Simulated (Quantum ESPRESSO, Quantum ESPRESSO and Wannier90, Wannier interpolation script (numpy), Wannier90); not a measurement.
**GaCo: Hall response under strain**

How sensitive is the Hall response of GaCo to the lattice?

Method: PBE, plane waves, spinors with spin–orbit coupling; Wannier interpolation, in Quantum ESPRESSO and Wannier90.

## 1. The starting structure

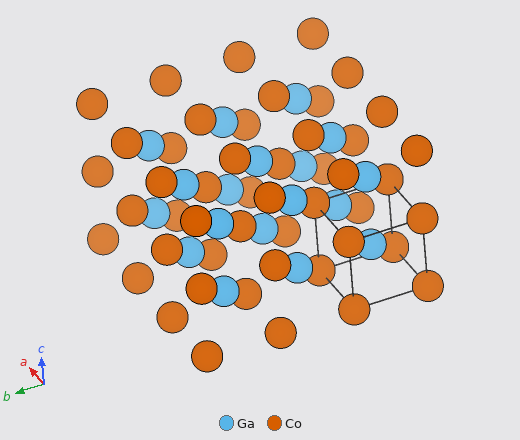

The starting structure, seen from a free direction (gallium blue, cobalt orange). 3×3×2 cells are drawn. Some periodic images of atoms are drawn too.

As a file:

```cif
data_structure
_symmetry_space_group_name_H-M 'P 1'
_symmetry_Int_Tables_number 1
_cell_length_a 2.8780
_cell_length_b 2.8780
_cell_length_c 2.8780
_cell_angle_alpha 90.000
_cell_angle_beta 90.000
_cell_angle_gamma 90.000
_cell_volume 23.84
loop_
_atom_site_label
_atom_site_type_symbol
_atom_site_fract_x
_atom_site_fract_y
_atom_site_fract_z
_atom_site_occupancy
Ga1 Ga 0.50000 0.50000 0.50000 1
Co2 Co 0.00000 0.00000 0.00000 1
```

The cell is taken from the Crystallography Open Database. 

## 2. Self-consistent run, Quantum ESPRESSO

Anomalous and spin Hall currents need spin–orbit coupling here, so the states are spinors from the start. The run fixes the density and the energy scale for the windows of the Wannier step. With the coupling on, the direction of the moments lowers the symmetry and decides which components may be finite.

Starting order: parallel moments, majority spin along (0.00, 0.00, 1.00).

scf.in reads:

```
&control
  calculation = 'scf', prefix = 'w', outdir = './tmp', pseudo_dir = './pseudo'
/
&system
  ibrav = 0, nat = 2, ntyp = 2
  ecutwfc = 82
  occupations = 'smearing', smearing = 'fd', degauss = 0.003675
  nbnd = 47
  noncolin = .true., lspinorb = .true.
  starting_magnetization(2) = 0.176, angle1(2) = 0.0000, angle2(2) = 0.0000
/
&electrons
  conv_thr = 1e-09, mixing_beta = 0.4, mixing_mode = 'plain', electron_maxstep = 100
/
CELL_PARAMETERS angstrom
 2.87800000 0.00000000 0.00000000
 0.00000000 2.87800000 0.00000000
 0.00000000 0.00000000 2.87800000
ATOMIC_SPECIES
 Ga 1.0 Ga.upf
 Co 1.0 Co.upf
ATOMIC_POSITIONS crystal
 Ga 0.50000000 0.50000000 0.50000000
 Co 0.00000000 0.00000000 0.00000000
K_POINTS automatic
 7 7 7 0 0 0
```

Started as:

```
$ OMP_NUM_THREADS=1 mpirun -n 4 pw.x -nk 4 -in scf.in > scf.out
```

Log:

```text
[excerpt: banner, timings and solver notes left out]
Program PWSCF v.7.5 starts
     bravais-lattice index     =            0
     lattice parameter (alat)  =       5.4386  a.u.
     unit-cell volume          =     160.8677 (a.u.)^3
     number of atoms/cell      =            2
     number of atomic types    =            2
     number of electrons       =        30.00
     number of Kohn-Sham states=           47
[...]
Called by *egterg:
     Called by h_psi:
                                        0.00s GPU  (     611 calls)
     General routines
     Parallel routines
=------------------------------------------------------------------------------=
   JOB DONE.
=------------------------------------------------------------------------------=
=------------------------------------------------------------------------------=
   JOB DONE.
=------------------------------------------------------------------------------=
[key lines of the parts left out:]
total magnetization       =    -0.00    -0.00     0.13 Bohr mag/cell
!    total energy              =    -458.98795317 Ry
the Fermi energy is    18.0724 ev
convergence has been achieved in  17 iterations
```

It took 41 s on 4 MPI ranks of Arm Neoverse V1, shared host.

Read from the output:

```
Fermi energy           : 18.07 eV
magnetization          : 0, 0, 0.13 μB
absolute magnetization : 0.15 μB
```

The largest moment falls to 0.14 μB, under the 0.15 μB that was set as the limit, so the next steps treat the state as non-magnetic and average over time reversal.

## 3. Non-self-consistent run

This interface needs every point of a uniform mesh, without symmetry, and many empty states for the outer window.

nscf.in reads:

```
&control
  calculation = 'nscf', prefix = 'w', outdir = './tmp', pseudo_dir = './pseudo', verbosity = 'low'
/
&system
  ibrav = 0, nat = 2, ntyp = 2
  ecutwfc = 82
  occupations = 'smearing', smearing = 'fd', degauss = 0.003675
  nbnd = 72
  noncolin = .true., lspinorb = .true.
  starting_magnetization(2) = 0.176, angle1(2) = 0.0000, angle2(2) = 0.0000
  nosym = .true., noinv = .true.
/
&electrons
  conv_thr = 1e-09, mixing_beta = 0.4, mixing_mode = 'plain', electron_maxstep = 100, diago_full_acc = .true.
/
CELL_PARAMETERS angstrom
 2.87800000 0.00000000 0.00000000
 0.00000000 2.87800000 0.00000000
 0.00000000 0.00000000 2.87800000
ATOMIC_SPECIES
 Ga 1.0 Ga.upf
 Co 1.0 Co.upf
ATOMIC_POSITIONS crystal
 Ga 0.50000000 0.50000000 0.50000000
 Co 0.00000000 0.00000000 0.00000000
K_POINTS crystal
125
 0.0000000000 0.0000000000 0.0000000000 0.00800000
 0.0000000000 0.0000000000 0.2000000000 0.00800000
 0.0000000000 0.0000000000 0.4000000000 0.00800000
 ... (the rest of the uniform mesh)
```

Started as:

```
$ OMP_NUM_THREADS=1 mpirun -n 4 pw.x -nk 4 -in nscf.in > nscf.out
```

Log:

```text
[excerpt: banner, timings and solver notes left out]
[banner, memory and clock lines left out]
     bravais-lattice index     =            0
     lattice parameter (alat)  =       5.4386  a.u.
     unit-cell volume          =     160.8677 (a.u.)^3
     number of atoms/cell      =            2
     number of atomic types    =            2
     number of electrons       =        30.00
     number of Kohn-Sham states=           72
     kinetic-energy cutoff     =      82.0000  Ry
     charge density cutoff     =     328.0000  Ry
[...]
new r_m :   0.3572 (alat units)  1.9429 (a.u.) for type    2
     The potential is recalculated from file :
     ./tmp/w.save/charge-density
     Starting wfcs are   38 randomized atomic wfcs +   34 random wfcs
     Band Structure Calculation
     End of band structure calculation
     Number of k-points >= 100: set verbosity='high' to print the bands.
     the Fermi energy is    18.0666 ev
     (compare with:    18.0724 eV, computed in scf)
     XML data file, pseudopotentials, collected wavefunctions
                                        0.00s GPU  (    1183 calls)
                                        0.00s GPU  (    1183 calls)
```

Run time: 1.7 min. Hardware: 4 MPI ranks; 6.9 min of CPU time.

## 4. The interface to Wannier90

Overlaps between neighbouring points give spreads and the position operator; the spin matrices serve the spin current.

pw2wan.in reads:

```
&inputpp
  outdir = './tmp', prefix = 'w', seedname = 'w'
  write_mmn = .true., write_amn = .true., write_spn = .true., spn_formatted = .true.
/
```

Started as:

```
$ OMP_NUM_THREADS=1 mpirun -n 4 pw2wannier90.x -in pw2wan.in > pw2wannier90.out
```

Log:

```text
[excerpt: banner, timings and solver notes left out]
[banner, memory and clock lines left out]
     Reading nscf_save data
     ./tmp/w.save/
     IMPORTANT: XC functional enforced from input :
     Exchange-correlation= PBE
                           (   1   4   3   4   0   0   0)
     Any further DFT definition will be discarded
     Please, verify this is what you really want
     Reading collected, re-writing distributed wavefunctions
      Spin CASE ( non-collinear )
  Wannier mode is: standalone
  -----------------
  *** Reading nnkp
  -----------------
[...]
0.500000    0.500000    0.500000  1  1  1    1.000000
[... cut ...]
  *** Compute  A projections
  Number of local k points =      125
  AMN calculated
  ---------------
  *** Compute  M
  ---------------
  Number of local k points =      125
  MMN calculated
  ------------------
  *** Compute  Spin
  ------------------
  Number of local k points =      125
  SPIN calculated
  *** Orbital terms are not computed
  *** SHC terms are not computed
  ----------------
  *** Write bands
  ----------------
  *** Plot info is not printed
  *** Parity info is not printed
  ------------
  *** Stop pp
  ------------
     Internal routines:
     Internal routines:
```

Wall time 26 s (4 MPI ranks); 1.7 min of CPU time.

## 5. Wannier90

The subspace is chosen for smoothness across the zone with the frozen states kept; with no localisation steps the functions are the projections of the trial orbitals on that subspace.

w.win reads:

```
num_wann = 26
num_bands = 54
exclude_bands = 1-18
dis_win_max = 58.32
dis_froz_max = 21.07
dis_num_iter = 100
dis_conv_tol = 1e-7
dis_mix_ratio = 0.8
num_iter = 0
conv_tol = 1e-6
conv_window = 4
num_print_cycles = 50
guiding_centres = true
spinors = true
spn_formatted = true
write_u_matrices = true
begin projections
f=0.500000,0.500000,0.500000:s;p
f=0.000000,0.000000,0.000000:s;p;d
end projections
begin unit_cell_cart
ang
 2.87800000 0.00000000 0.00000000
 0.00000000 2.87800000 0.00000000
 0.00000000 0.00000000 2.87800000
end unit_cell_cart
begin atoms_frac
Ga 0.50000000 0.50000000 0.50000000
Co 0.00000000 0.00000000 0.00000000
end atoms_frac
mp_grid = 5 5 5
begin kpoints
 0.0000000000 0.0000000000 0.0000000000
 0.0000000000 0.0000000000 0.2000000000
 0.0000000000 0.0000000000 0.4000000000
 ... (the rest of the uniform mesh)
end kpoints
```

Started as:

```
$ OMP_NUM_THREADS=1 mpirun -n 4 wannier90.x w > wannier90.out
```

Log:

```text
[excerpt: banners, tables of k-points and intermediate centres left out]
                                    SYSTEM
                                    ------
                              Lattice Vectors (Ang)
                    a_1     2.878000   0.000000   0.000000
                    a_2     0.000000   2.878000   0.000000
                    a_3     0.000000   0.000000   2.878000
                   Unit Cell Volume:      23.83814  (Ang^3)
                        Reciprocal-Space Vectors (Ang^-1)
                    b_1     2.183178   0.000000   0.000000
[...]
 All done: wannier90 exiting
```

Read from the output:

```yaml
gauge_invariant_spread: 17.83 Å²
diagonal_spread: 9.49e-5 Å²
off_diagonal_spread: 13.56 Å²
total_spread: 31.40 Å²
```

## 6. Interpolation on dense meshes

The spin Berry curvature peaks sharply where spin–orbit coupling splits states near the Fermi energy, so the sum is repeated on finer meshes, and a temperature smooths the occupation step.

A script takes Wannier90's subspace and gauge as they are, with no iterations of its own, and reads the exact spin matrices. Pairs of states closer than 0.02 eV are damped in the spin and orbital sums (the key broadening serves the optics alone). Meshes are rounded to multiples of the Wannier mesh, and the results are averaged over the point group, which imposes its zeros and equalities. The key l_leaves_out drops the listed p shells from the orbital operator. Vectors are given as (σ_yz, σ_zx, σ_xy). The axis is that of the majority spin, which the programs print as a positive magnetization (up less down electrons); the magnetic moment of electrons points against their spin, so papers that count along it give the other sign.

berry.in reads:

```
seed = w
model = wannier90
reduce_mesh = true
fermi_energy = 18.07238
temperature = 200
threads = 4
electrons = 12
meshes = 35 35 35  75 75 75  110 110 110
outer_window = 5.75 58.32
frozen_window = 5.75 21.07
l_leaves_out = 4  # p shells of the metals
broadening = 0.2
```

Started as:

```
$ python berry.py berry.in
```

Log:

```text
Wannier interpolation of Berry-phase quantities

 bands 54, functions 26, k-points 125 (5 5 5), neighbours 6
 states in the outer window: 46 to 52; frozen: 12 to 16
 subspace: Omega_I = 17.8342 A^2 [...]; least singular value of the projections 3.60e-01; [...]; share on the trial orbitals 0.9694
 total spread 31.3971 A^2
   n      centre (A)                     spread (A^2)
   1    1.4390    1.4390    1.4390     1.5566
   2    1.4390    1.4390    1.4390     1.5561
   3    1.4390    1.4390    1.4390     1.4570
   4    1.4390    1.4390    1.4390     1.4569
   5    1.4390    1.4390    1.4390     1.4570
   6    1.4390    1.4390    1.4390     1.4570
[...]
sums are averaged over 96 operations of the point group (48 with time reversal)
 Fermi level of the model for 12 electrons at 200 K: 18.0577 eV (-15 meV from the typed one)
 model ready after 5 s

 anomalous Hall conductivity at the Fermi level (S/cm)
   mesh            T = 0: yz          zx          xy    |  T: yz          zx          xy       seconds   points summed
   35   35   35          0.0         0.0         0.0  |         0.0         0.0         0.0      16.4     42875
   75   75   75          0.0         0.0         0.0  |         0.0         0.0         0.0       5.7     15000
  110  110  110          0.0         0.0         0.0  |         0.0         0.0         0.0      16.5     45500
 mesh 35 35 35: spin Hall z:xy x:yz y:zx     125.8     125.8     125.8; orbital     964.9     964.9     964.9; Nernst   0.000   0.000   0.000
 mesh 75 75 75: spin Hall z:xy x:yz y:zx     125.8     125.8     125.8; orbital     966.9     966.9     966.9; Nernst   0.000   0.000   0.000
 mesh 110 110 110: spin Hall z:xy x:yz y:zx     121.0     121.0     121.0; orbital     967.5     967.5     967.5; Nernst   0.000   0.000   0.000
 largest part removed by the averaging on the shifted mesh 35 35 35 (noise of model and mesh): ahc 20, shc 35, ohc 13

 at the Fermi level, T = 200 K: states below 12.000, density of states 1.463 /eV a cell
[...]
plasma energies xx yy zz (eV):    4.061    4.061    4.061
[...]
spin Hall conductivity ((hbar/e) S/cm); rows current, columns field
   x         0.0        0.0        0.0
             0.0        0.0      121.0
             0.0     -121.0        0.0
   y         0.0        0.0     -121.0
             0.0        0.0        0.0
           121.0        0.0        0.0
   z         0.0      121.0        0.0
          -121.0        0.0        0.0
             0.0        0.0        0.0
 orbital (atom-centred) Hall conductivity ((hbar/e) S/cm); rows current, columns field
   x         0.0        0.0        0.0
             0.0        0.0      967.5
             0.0     -967.5        0.0
   y         0.0        0.0     -967.5
             0.0        0.0        0.0
           967.5        0.0        0.0
   z         0.0      967.5        0.0
          -967.5        0.0        0.0
             0.0        0.0        0.0
[...]
done after 44 s
```

Run time: 44 s. Hardware: 4 threads; peak memory 0.4 GiB.

The model could not be held against a path, so its sums are not taken as properties.

Numbers from this step:

| Quantity | Value |
| --- | --- |
| least singular value of the projections | 0.3603 |

(Part 1 of 2 ends here.)

[Logs and program files are shortened in this print: banners, set-up blocks, solver, clock and traceback lines can be left out without a mark of their own.]

[Logs are printed without paths, hosts, clocks, repeated set-up lines and the standing remarks that a program may print on its own settings, such as how far it seeks lower states.]

[Hosts, paths, dates, database ids (printed as entryN), source tags and the programs' standing remarks are cut or masked in the printed files.]

[Where a cell is said to come from a database of computed structures, the database is the Materials Project.]

[Lattice constants of own cells that a recipe calls measured were typed without a cited source.]
